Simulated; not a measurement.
**CH₄F₂GaN: single points with varied inputs**

Aim: run CH₄F₂GaN under a spread of inputs, and see what each costs and gives.

Method: the settings change from run to run; program: unnamed code, Gaussian basis.

## Step 1: The geometry

The structure was relaxed beforehand with PBE0-D4 in a triple-zeta def2 set.

SMILES `C[NH][Ga]([F])[F]`, 9 atoms, charge 0, spin multiplicity 1.

Atoms are counted from 1 here; the program's logs count them from 0.

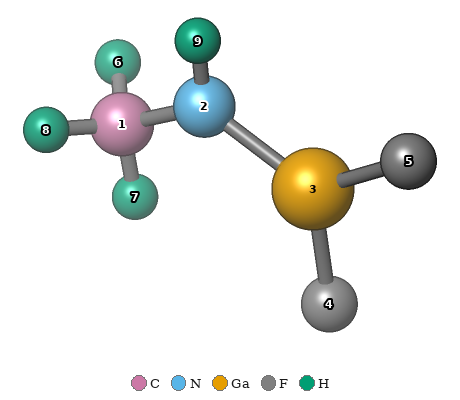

The structure; carbon pink, nitrogen blue, gallium amber, fluorine grey, hydrogen teal; atoms are numbered from 1 in the order of the file.

## Step 2: wB97X/aug-cc-pVDZ

The input, in.yaml:

```yaml
crystal:
  periodic: [false, false, false]
  atoms:
    - {symbol: C, position_ang: [-0.712085, -0.947984, 0.562208]}
    - {symbol: N, position_ang: [0.009762, 0.306471, 0.523433]}
    - {symbol: Ga, position_ang: [0.846198, 1.002319, -0.892736]}
    - {symbol: F, position_ang: [0.864063, 0.182392, -2.429122]}
    - {symbol: F, position_ang: [1.690520, 2.522849, -0.844786]}
    - {symbol: H, position_ang: [-1.766988, -0.803545, 0.819023]}
    - {symbol: H, position_ang: [-0.677905, -1.429354, -0.416296]}
    - {symbol: H, position_ang: [-0.277487, -1.646205, 1.285569]}
    - {symbol: H, position_ang: [0.023913, 0.813058, 1.392717]}
basis:
  gaussian: {orbitals: aug-cc-pVDZ}
hamiltonian: {xc: {name: wB97X}}
```

Run with:

```console
$ dft run in.yaml --threads 4 --pin off --events-out ev --progress --plain --max-ram 10444MiB
```

What it wrote:

```text
Functional definition: wB97X
  name "wB97X"
  cite "Chai & Head-Gordon, J. Chem. Phys. 128, 084106 (2008) doi:10.1063/1.2834918"
  cite "Becke, J. Chem. Phys. 107, 8554 (1997) doi:10.1063/1.475007"
  parameter omega = 0.3/bohr
  parameter cx = 0.157706
  parameter cx1 = 0.726479
  parameter cx2 = 1.04760
  parameter cx3 = -5.70635
  parameter cx4 = 13.2794
  parameter css1 = -4.33879
  parameter css2 = 18.2308
  parameter css3 = -31.7430
  parameter css4 = 17.2901
  parameter cos1 = 2.37031
  parameter cos2 = -11.3995
  parameter cos3 = 6.58405
  parameter cos4 = -3.78132
  # The coefficients of nought are those of the uniform gas.
  exchange = spin_sum(e_x_unif_sr(omega)*poly(b97_u_x, 1 - cx, cx1, cx2, cx3, cx4)) + cx*exact_x_sr(omega)
      + exact_x_lr(omega)
  correlation = spin_sum(e_c_pw_same_spin*poly(b97_u_same, 1, css1, css2, css3, css4))
      + integral(e_c_pw_opposite_spin*poly(b97_u_opposite, 1, cos1, cos2, cos3, cos4))
1577 factors; their error is unknown
569 factors; integrals over basis functions are off by at most 1.1e-5 eV
mean field evaluation 1: about -60397.5823 eV, gradient 6.7e1 eV
mean field evaluation 2: about -60396.5975 eV, gradient 7.5e1 eV
mean field evaluation 4: about -60406.0761 eV, gradient 1.9e0 eV
mean field evaluation 8: about -60406.0907 eV, gradient 4.4e-2 eV
mean field evaluation 16: about -60406.2629 eV, gradient 9.4e-5 eV
mean field -60406.26291100 eV, -2219.8892171437 hartree, gradient 3.9e-5 eV, S^2 0.000000; 0 other end points of the search recorded, 0 dependent functions left out
reference -60406.26285695 eV, -2219.8892151575 hartree; 33, 33 occupied and 131, 131 virtual orbitals, 1577 factors
Total energy: -60406.26285695 eV, -2219.8892151575 hartree
```

Wall time 5.5 s (4 threads of Arm Neoverse V1, shared host); peak memory 0.53 GiB.

## Step 3: PBE0-DH/cc-pVTZ

Options: charge +1, multiplicity 2.

Edit in.yaml of step 2 so:

```diff
@@ -13,3 +13,6 @@
 basis:
-  gaussian: {orbitals: aug-cc-pVDZ}
-hamiltonian: {xc: {name: wB97X}}
+  gaussian: {orbitals: cc-pVTZ}
+total_charge: 1
+magnetization: {spin_polarized: true, initial_magnetization: 1}
+hamiltonian: {xc: {name: PBE0-DH}}
+output: {forces: true}
```

The command is unchanged.

What it wrote:

```text
Functional definition: PBE0-DH
  name "PBE0-DH"
  cite "Brémond & Adamo, J. Chem. Phys. 135, 024106 (2011) doi:10.1063/1.3604569"
  cite "Perdew, Burke & Ernzerhof, Phys. Rev. Lett. 77, 3865 (1996) doi:10.1103/PhysRevLett.77.3865"
  parameter a = 1/2
  parameter c = 1/8
  exchange = (1 - a)*pbe_x + a*exact_x
  correlation = (1 - c)*pbe_c + c*(mp2_os + mp2_ss)
1321 factors; integrals over basis functions are off by at most 1.0e-3 eV
mean field evaluation 1: about -60367.0996 eV, gradient 6.1e1 eV
mean field evaluation 2: about -60367.1628 eV, gradient 6.1e1 eV
mean field evaluation 4: about -60378.2305 eV, gradient 8.7e0 eV
mean field evaluation 8: about -60378.5528 eV, gradient 9.3e-1 eV
mean field evaluation 16: about -60378.5618 eV, gradient 3.3e-3 eV
mean field -60378.56182561 eV, -2218.8712210321 hartree, gradient 8.7e-6 eV, S^2 0.757269; 0 other end points of the search recorded, 0 dependent functions left out
13 core orbitals not correlated: weight in the atoms' cores, before any rotation towards them, 1.000 or more for the frozen orbitals, at most 0.000 for the correlated occupied ones
reference -60378.56184879 eV, -2218.8712218839 hartree; 20, 19 occupied and 186, 187 virtual orbitals, 1321 factors
second order -33.22004195 eV of doubles, -0.00000000 eV of singles
the calculation of the forces begins
Total energy: -60382.71435403 eV, -2219.0238236370 hartree
Atom 0 at    -0.712085    -0.947984     0.562208 Å, force     0.401901     0.108411    -1.084559 eV/Å
Atom 1 at     0.009762     0.306471     0.523433 Å, force    -1.865475    -2.155940     2.059993 eV/Å
Atom 2 at     0.846198     1.002319    -0.892736 Å, force     2.391307     1.959784    -4.097324 eV/Å
Atom 3 at     0.864063     0.182392    -2.429122 Å, force    -0.278873     0.234635     1.312931 eV/Å
Atom 4 at     1.690520     2.522849    -0.844786 Å, force    -0.742295    -1.087126     0.407772 eV/Å
Atom 5 at    -1.766988    -0.803545     0.819023 Å, force     0.067894     0.281109     0.351997 eV/Å
Atom 6 at    -0.677905    -1.429354    -0.416296 Å, force     0.068954     0.175082     0.096025 eV/Å
Atom 7 at    -0.277487    -1.646205     1.285569 Å, force     0.040769     0.296339     0.343471 eV/Å
Atom 8 at     0.023913     0.813058     1.392717 Å, force    -0.084182     0.187706     0.609695 eV/Å
Dipole moment:    -0.955736    -0.863674     1.492595 e Å
```

It took 23 s on 4 threads of Arm Neoverse V1, shared host; peak memory 1.1 GiB.

Largest force 5.133 eV/Å, ⟨S²⟩ 0.757.

## Step 4: r2SCAN0/def2-TZVPD

This run has density fitting with cc-pVTZ-jkfit, D3(BJ) with three-body dispersion.

Edit in.yaml of step 3 so:

```diff
@@ -13,6 +13,3 @@
 basis:
-  gaussian: {orbitals: cc-pVTZ}
-total_charge: 1
-magnetization: {spin_polarized: true, initial_magnetization: 1}
-hamiltonian: {xc: {name: PBE0-DH}}
-output: {forces: true}
+  gaussian: {orbitals: def2-TZVPD, fitting: {mean_field: cc-pVTZ-jkfit}}
+hamiltonian: {xc: {name: r2SCAN0}, dispersion: d3bjatm}
```

Launched as before.

What it wrote:

```text
Functional definition: r2SCAN0
  name "r2SCAN0"
  cite "Bursch, Neugebauer, Ehlert & Grimme, J. Chem. Phys. 156, 134105 (2022) doi:10.1063/5.0086040"
  cite "Furness, Kaplan, Ning, Perdew & Sun, J. Phys. Chem. Lett. 11, 8208 (2020) doi:10.1021/acs.jpclett.0c02405"
  cite "Furness, Kaplan, Ning, Perdew & Sun, J. Phys. Chem. Lett. 11, 9248 (2020) doi:10.1021/acs.jpclett.0c03077"
  parent r2scan
  parameter a = 0.25
  parameter k0 = 0.174
  parameter k1 = 0.065
  parameter a1 = 4.9479
  exchange = (1 - a)*r2scan_x(k0 = k0, k1 = k1, a1 = a1) + a*exact_x
  correlation = r2scan_c
643 factors; integrals over basis functions are off by at most 8.4e-1 eV
mean field evaluation 1: about -60394.2633 eV, gradient 7.7e1 eV
mean field evaluation 2: about -60379.8624 eV, gradient 1.2e2 eV
mean field evaluation 4: about -60404.4524 eV, gradient 5.6e0 eV
mean field evaluation 8: about -60404.5008 eV, gradient 1.4e-1 eV
mean field evaluation 16: about -60404.5008 eV, gradient 6.1e-5 eV
mean field -60404.50077562 eV, -2219.8244598628 hartree, gradient 6.1e-5 eV, S^2 0.000000; 0 other end points of the search recorded, 0 dependent functions left out
reference -60404.50079156 eV, -2219.8244604486 hartree; 33, 33 occupied and 211, 211 virtual orbitals, 643 factors
Total energy: -60404.54604522 eV, -2219.8261234900 hartree
```

Run time: 4.7 s. Hardware: 4 threads of Arm Neoverse V1, shared host; peak memory 0.44 GiB.

## Step 5: rPW86-PBE/6-31G*

Options: coordinates scaled by 1.05, D3(BJ) with three-body dispersion, the search for lower states set to off.

The input, in.yaml:

```yaml
crystal:
  periodic: [false, false, false]
  atoms:
    - {symbol: C, position_ang: [-0.747690, -0.995384, 0.590319]}
    - {symbol: N, position_ang: [0.010250, 0.321795, 0.549604]}
    - {symbol: Ga, position_ang: [0.888508, 1.052435, -0.937372]}
    - {symbol: F, position_ang: [0.907266, 0.191511, -2.550578]}
    - {symbol: F, position_ang: [1.775046, 2.648992, -0.887025]}
    - {symbol: H, position_ang: [-1.855338, -0.843723, 0.859974]}
    - {symbol: H, position_ang: [-0.711800, -1.500822, -0.437111]}
    - {symbol: H, position_ang: [-0.291362, -1.728516, 1.349847]}
    - {symbol: H, position_ang: [0.025109, 0.853711, 1.462353]}
basis:
  gaussian: {orbitals: "6-31G*"}
hamiltonian: {xc: {name: rPW86-PBE}, dispersion: d3bjatm}
scf: {lower_state_search: off}
```

The command is unchanged.

What it wrote:

```text
Functional definition: rPW86-PBE
  name "rPW86-PBE"
  cite "Murray, Lee & Langreth, J. Chem. Theory Comput. 5, 2754 (2009) doi:10.1021/ct900365q"
  cite "Perdew, Burke & Ernzerhof, Phys. Rev. Lett. 77, 3865 (1996) doi:10.1103/PhysRevLett.77.3865"
  parent pbe
  exchange = rpw86_x
  correlation = pbe_c
these checks for a lower state are left out or cut short: stability, starts, cluster_reference, orbital_swaps, neighbouring_geometries, increment
1171 factors; their error is unknown
mean field evaluation 1: about -60420.4622 eV, gradient 8.7e1 eV
mean field evaluation 2: about -60349.5593 eV, gradient 1.9e2 eV
mean field evaluation 4: about -60433.1730 eV, gradient 2.5e1 eV
mean field evaluation 8: about -60434.2452 eV, gradient 3.2e-1 eV
mean field evaluation 16: about -60434.1933 eV, gradient 1.1e-3 eV
mean field -60434.19334784 eV, -2220.9156417656 hartree, gradient 1.8e-6 eV, S^2 0.000000; 0 other end points of the search recorded, 0 dependent functions left out
reference -60434.19347523 eV, -2220.9156464470 hartree; 33, 33 occupied and 70, 70 virtual orbitals, 1171 factors
Total energy: -60434.33048381 eV, -2220.9206814197 hartree
Checks for a lower state left out: stability, starts, cluster_reference, orbital_swaps, neighbouring_geometries, increment
```

Run time: 1.3 s. Hardware: 4 threads of Arm Neoverse V1, shared host.

## Step 6: revPBE0/aug-pcseg-2

Options: atoms shaken by 0.15 Å, D3(BJ) with three-body dispersion.

The input, in.yaml:

```yaml
crystal:
  periodic: [false, false, false]
  atoms:
    - {symbol: C, position_ang: [-0.788505, -0.894492, 0.586266]}
    - {symbol: N, position_ang: [0.086450, 0.519515, 0.587284]}
    - {symbol: Ga, position_ang: [0.778589, 0.953282, -0.842766]}
    - {symbol: F, position_ang: [0.943594, 0.110698, -2.373263]}
    - {symbol: F, position_ang: [1.941119, 2.757571, -0.741168]}
    - {symbol: H, position_ang: [-1.731696, -1.006490, 0.720860]}
    - {symbol: H, position_ang: [-0.676830, -1.564868, -0.517720]}
    - {symbol: H, position_ang: [-0.193537, -1.850074, 1.313873]}
    - {symbol: H, position_ang: [0.057305, 0.986123, 1.483718]}
basis:
  gaussian: {orbitals: aug-pcseg-2}
hamiltonian: {xc: {name: revPBE0}, dispersion: d3bjatm}
output: {forces: true}
```

Launched as before.

What it wrote:

```text
Functional definition: revPBE0
  name "revPBE0"
  cite "Zhang & Yang, Phys. Rev. Lett. 80, 890 (1998) doi:10.1103/PhysRevLett.80.890"
  cite "Adamo & Barone, J. Chem. Phys. 110, 6158 (1999) doi:10.1063/1.478522"
  cite "Perdew, Burke & Ernzerhof, Phys. Rev. Lett. 77, 3865 (1996) doi:10.1103/PhysRevLett.77.3865"
  parameter a = 0.25
  parameter kappa = 1.245
  parameter beta = 0.06672455060314922
  exchange = (1 - a)*pbe_x(kappa = kappa, mu = beta*pi^2/3) + a*exact_x
  correlation = pbe_c(beta = beta)
1498 factors; their error is unknown
mean field evaluation 1: about -60387.4723 eV, gradient 8.2e1 eV
mean field evaluation 2: about -60360.4279 eV, gradient 1.5e2 eV
mean field evaluation 4: about -60399.1464 eV, gradient 1.0e1 eV
mean field evaluation 8: about -60399.3187 eV, gradient 1.9e-1 eV
mean field evaluation 16: about -60399.5098 eV, gradient 8.0e-4 eV
mean field -60399.50980558 eV, -2219.6410450969 hartree, gradient 5.5e-5 eV, S^2 0.000000; 0 other end points of the search recorded, 0 dependent functions left out
the calculation of the forces begins
reference -60399.50987065 eV, -2219.6410474882 hartree; 33, 33 occupied and 302, 302 virtual orbitals, 1498 factors
Total energy: -60399.81452392 eV, -2219.6522432894 hartree
Atom 0 at    -0.788505    -0.894492     0.586266 Å, force    10.622507    -3.199685    -2.330875 eV/Å
Atom 1 at     0.086450     0.519515     0.587284 Å, force    -4.957691    -5.007663     4.325756 eV/Å
Atom 2 at     0.778589     0.953282    -0.842766 Å, force     4.469732     4.207432    -4.493081 eV/Å
Atom 3 at     0.943594     0.110698    -2.373263 Å, force    -0.156091     0.397618     0.587187 eV/Å
Atom 4 at     1.941119     2.757571    -0.741168 Å, force    -2.061680    -3.118488    -0.250618 eV/Å
Atom 5 at    -1.731696    -1.006490     0.720860 Å, force    -6.376685     0.852212     1.543006 eV/Å
Atom 6 at    -0.676830    -1.564868    -0.517720 Å, force     0.132438     2.606022     2.729213 eV/Å
Atom 7 at    -0.193537    -1.850074     1.313873 Å, force    -1.675231     3.353706    -1.771188 eV/Å
Atom 8 at     0.057305     0.986123     1.483718 Å, force     0.002701    -0.091155    -0.339399 eV/Å
Dipole moment:    -0.789083    -0.739664     0.576291 e Å
```

Run time: 9 s. Hardware: 4 threads of Arm Neoverse V1, shared host; peak memory 1.3 GiB.

Largest force 11.336 eV/Å, dipole 5.89 D.

## Step 7: r2SCAN/def2-mTZVP

This run has unrestricted orbitals, D4 dispersion.

The input, in.yaml:

```yaml
crystal:
  periodic: [false, false, false]
  atoms:
    - {symbol: C, position_ang: [-0.712085, -0.947984, 0.562208]}
    - {symbol: N, position_ang: [0.009762, 0.306471, 0.523433]}
    - {symbol: Ga, position_ang: [0.846198, 1.002319, -0.892736]}
    - {symbol: F, position_ang: [0.864063, 0.182392, -2.429122]}
    - {symbol: F, position_ang: [1.690520, 2.522849, -0.844786]}
    - {symbol: H, position_ang: [-1.766988, -0.803545, 0.819023]}
    - {symbol: H, position_ang: [-0.677905, -1.429354, -0.416296]}
    - {symbol: H, position_ang: [-0.277487, -1.646205, 1.285569]}
    - {symbol: H, position_ang: [0.023913, 0.813058, 1.392717]}
basis:
  gaussian: {orbitals: def2-mTZVP}
magnetization: {spin_polarized: true, initial_magnetization: 0}
hamiltonian: {xc: {name: r2SCAN}, dispersion: d4}
output: {forces: true}
```

Same command.

What it wrote:

```text
Functional definition: r2SCAN
  name "r2SCAN"
  cite "Furness, Kaplan, Ning, Perdew & Sun, J. Phys. Chem. Lett. 11, 8208 (2020) doi:10.1021/acs.jpclett.0c02405"
  cite "Furness, Kaplan, Ning, Perdew & Sun, J. Phys. Chem. Lett. 11, 9248 (2020) doi:10.1021/acs.jpclett.0c03077"
  parent r2scan
  parameter k0 = 0.174
  parameter k1 = 0.065
  parameter a1 = 4.9479
  exchange = r2scan_x(k0 = k0, k1 = k1, a1 = a1)
  correlation = r2scan_c
1159 factors; their error is unknown
mean field evaluation 1: about -60391.0868 eV, gradient 6.5e1 eV
mean field evaluation 2: about -60343.1379 eV, gradient 1.2e2 eV
mean field evaluation 4: about -60405.1629 eV, gradient 1.3e1 eV
mean field evaluation 8: about -60405.6568 eV, gradient 1.5e-1 eV
mean field evaluation 16: about -60405.6125 eV, gradient 1.8e-3 eV
mean field -60405.61248298 eV, -2219.8653143547 hartree, gradient 1.3e-5 eV, S^2 0.000000; 0 other end points of the search recorded, 0 dependent functions left out
the calculation of the forces begins
reference -60405.61249798 eV, -2219.8653149061 hartree; 33, 33 occupied and 91, 91 virtual orbitals, 1159 factors
Total energy: -60405.65084088 eV, -2219.8667239816 hartree
Atom 0 at    -0.712085    -0.947984     0.562208 Å, force    -0.117011    -0.214324    -0.013267 eV/Å
Atom 1 at     0.009762     0.306471     0.523433 Å, force     0.088727     0.093185    -0.114870 eV/Å
Atom 2 at     0.846198     1.002319    -0.892736 Å, force     0.000724    -0.005690    -0.011628 eV/Å
Atom 3 at     0.864063     0.182392    -2.429122 Å, force    -0.011871    -0.078145    -0.103801 eV/Å
Atom 4 at     1.690520     2.522849    -0.844786 Å, force     0.062171     0.121974     0.021654 eV/Å
Atom 5 at    -1.766988    -0.803545     0.819023 Å, force    -0.039279     0.004608     0.006891 eV/Å
Atom 6 at    -0.677905    -1.429354    -0.416296 Å, force     0.002019    -0.004905    -0.015309 eV/Å
Atom 7 at    -0.277487    -1.646205     1.285569 Å, force     0.016808    -0.026909     0.024471 eV/Å
Atom 8 at     0.023913     0.813058     1.392717 Å, force    -0.002287     0.110206     0.205858 eV/Å
Dipole moment:    -0.344240    -0.282547     0.588609 e Å
```

Wall time 4.5 s (4 threads of Arm Neoverse V1, shared host); peak memory 0.25 GiB.

Largest force 0.245 eV/Å, dipole 3.55 D, ⟨S²⟩ 0.000.

## Step 8: r2SCAN0/def2-TZVP

Set apart from the defaults: charge +1, multiplicity 2, density fitting with def2-universal-jkfit, D4 dispersion, high accuracy.

Edit in.yaml of step 7 so:

```diff
@@ -13,5 +13,6 @@
 basis:
-  gaussian: {orbitals: def2-mTZVP}
-magnetization: {spin_polarized: true, initial_magnetization: 0}
-hamiltonian: {xc: {name: r2SCAN}, dispersion: d4}
-output: {forces: true}
+  gaussian: {orbitals: def2-TZVP, fitting: {mean_field: def2-universal-jkfit}}
+total_charge: 1
+magnetization: {spin_polarized: true, initial_magnetization: 1}
+hamiltonian: {xc: {name: r2SCAN0}, dispersion: d4}
+accuracy: high
```

Same command.

What it wrote:

```text
Functional definition: r2SCAN0
  name "r2SCAN0"
  cite "Bursch, Neugebauer, Ehlert & Grimme, J. Chem. Phys. 156, 134105 (2022) doi:10.1063/5.0086040"
  cite "Furness, Kaplan, Ning, Perdew & Sun, J. Phys. Chem. Lett. 11, 8208 (2020) doi:10.1021/acs.jpclett.0c02405"
  cite "Furness, Kaplan, Ning, Perdew & Sun, J. Phys. Chem. Lett. 11, 9248 (2020) doi:10.1021/acs.jpclett.0c03077"
  parent r2scan
  parameter a = 0.25
  parameter k0 = 0.174
  parameter k1 = 0.065
  parameter a1 = 4.9479
  exchange = (1 - a)*r2scan_x(k0 = k0, k1 = k1, a1 = a1) + a*exact_x
  correlation = r2scan_c
644 factors; integrals over basis functions are off by at most 1.6e0 eV
mean field evaluation 1: about -60380.1842 eV, gradient 6.9e1 eV
mean field evaluation 2: about -60336.1337 eV, gradient 1.3e2 eV
mean field evaluation 4: about -60394.6033 eV, gradient 6.3e0 eV
mean field evaluation 8: about -60394.8073 eV, gradient 2.7e-1 eV
mean field evaluation 16: about -60394.8081 eV, gradient 2.2e-4 eV
mean field -60394.80807090 eV, -2219.4682595344 hartree, gradient 5.2e-8 eV, S^2 0.758048; 0 other end points of the search recorded, 0 dependent functions left out
reference -60394.80807337 eV, -2219.4682596251 hartree; 33, 32 occupied and 163, 164 virtual orbitals, 644 factors
Total energy: -60394.84762258 eV, -2219.4697130318 hartree
```

Run time: 15 s. Hardware: 4 threads of Arm Neoverse V1, shared host; peak memory 0.74 GiB.

⟨S²⟩ 0.758.

(Continued in part 2 of 2.)
